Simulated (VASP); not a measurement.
# Infrared spectrum of AlN from first principles

AlN in the hexagonal space group P6₃mc, a = 3.129 Å and c = 5.016 Å. Zone-centre modes computed with PBE in VASP (12 × 12 × 6 k-points), at the computed lattice constants. Each line is drawn with a width of 6 cm⁻¹, chosen for the plot; the lines are those of transverse modes, and the longitudinal ones of polar modes lie higher.

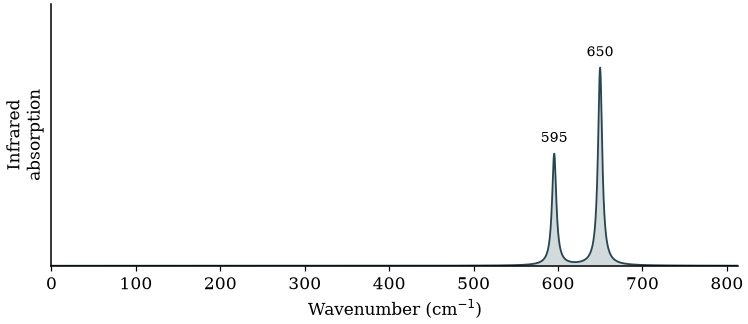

The primitive cell has four atoms, so there are 9 optical modes at the zone centre; they fall on six frequencies. The strongest infrared line is the one at 649.8 cm⁻¹.

The run (VASP, DFPT phonons and dielectric response, PBE, AlN, 4 atoms, k-mesh 12×12×6, cutoff 520 eV) took 3.4 min on 8 MPI ranks of AMD EPYC 7R43 (Zen 3), shared host.
